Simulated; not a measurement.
## Single-point calculation of CHFNa

The run: single-point calculation of CHFNa, multiplicity 2, SMILES F[CH][Na]. Method and program: UKS PBE0-D4/def2-TZVPP.

The geometry is a minimum found at another level. The geometry comes from this level: PBE0-D4/def2-TZVP.

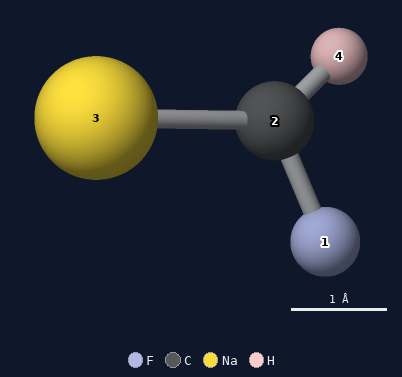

*The input geometry (ball-and-stick view, seen at a tilt; atoms are numbered from 1 in the order of the input). Sticks mark near contacts.*

Bond lengths as drawn: C–F 1.39 Å, C–H 1.10 Å and C–Na 2.25 Å.

The input:
```yaml
crystal:
  periodic: [false, false, false]
  atoms:
    - {symbol: F, position_ang: [-0.234467, -1.147089, 0.705292]}
    - {symbol: C, position_ang: [0.241464, 0.001813, 0.078923]}
    - {symbol: Na, position_ang: [-1.305927, 1.064582, -1.167450]}
    - {symbol: H, position_ang: [1.298930, 0.080694, 0.383245]}
basis:
  gaussian: {orbitals: def2-TZVPP}
magnetization: {spin_polarized: true, initial_magnetization: 1}
hamiltonian: {xc: pbe0, dispersion: d4}
output: {orbitals: {seedname: orbitals}}
```

Hardware: 2 threads of Arm Neoverse V2, 95 GiB of memory available, shared host.

Launch command:
```bash
dft run in.yaml --threads 2 --pin off --events-out ev --progress --plain --max-ram 4352MiB
```

What the program printed:
```
Functional definition: PBE0
  name "PBE0"
  cite "Adamo & Barone, J. Chem. Phys. 110, 6158 (1999) doi:10.1063/1.478522"
  cite "Perdew, Burke & Ernzerhof, Phys. Rev. Lett. 77, 3865 (1996) doi:10.1103/PhysRevLett.77.3865"
  parent pbe
  parameter a = 0.25
  parameter kappa = 0.804
  parameter beta = 0.06672455060314922
  exchange = (1 - a)*pbe_x(kappa = kappa, mu = beta*pi^2/3) + a*exact_x
  correlation = pbe_c(beta = beta)
681 factors; their error is unknown
mean field evaluation 1: about -8175.0786 eV, gradient 2.5e1 eV
mean field evaluation 2: about -8159.7228 eV, gradient 4.6e1 eV
mean field evaluation 4: about -8178.4313 eV, gradient 3.3e0 eV
mean field evaluation 8: about -8178.5141 eV, gradient 1.8e-1 eV
mean field evaluation 16: about -8178.5143 eV, gradient 1.3e-4 eV
mean field -8178.51425486 eV, -300.5548552700 hartree, gradient 1.9e-5 eV, S^2 0.758009; 2 other end points of the search recorded, 0 dependent functions left out
reference -8178.51429870 eV, -300.5548568811 hartree; 14, 13 occupied and 94, 95 virtual orbitals, 681 factors
Total energy: -8178.54553746 eV, -300.5560048843 hartree
```

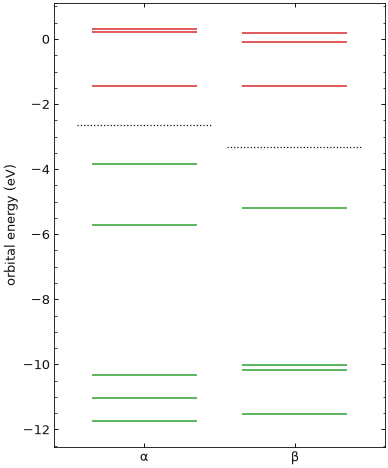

*Orbital energies near the frontier for α and β spins; the dotted line parts filled from empty levels, and levels within 0.02 eV of each other stand side by side.*

α: highest filled −3.84 eV, lowest empty −1.45 eV, 2.39 eV apart; β: highest filled −5.20 eV, lowest empty −1.44 eV, 3.76 eV apart.

Summary:

- outcome: converged
- total energy: −8178.5455 eV
- mean-field energy: −8178.5143 eV
- dispersion energy: −0.0312 eV
- ⟨S²⟩: 0.758
- SCF solution under orbital rotations: stable
- HOMO (either spin): −3.84 eV
- LUMO (either spin): −1.45 eV
- wall time: 2.1 s (CPU time 4.1 s)
- peak memory: 0.19 GiB
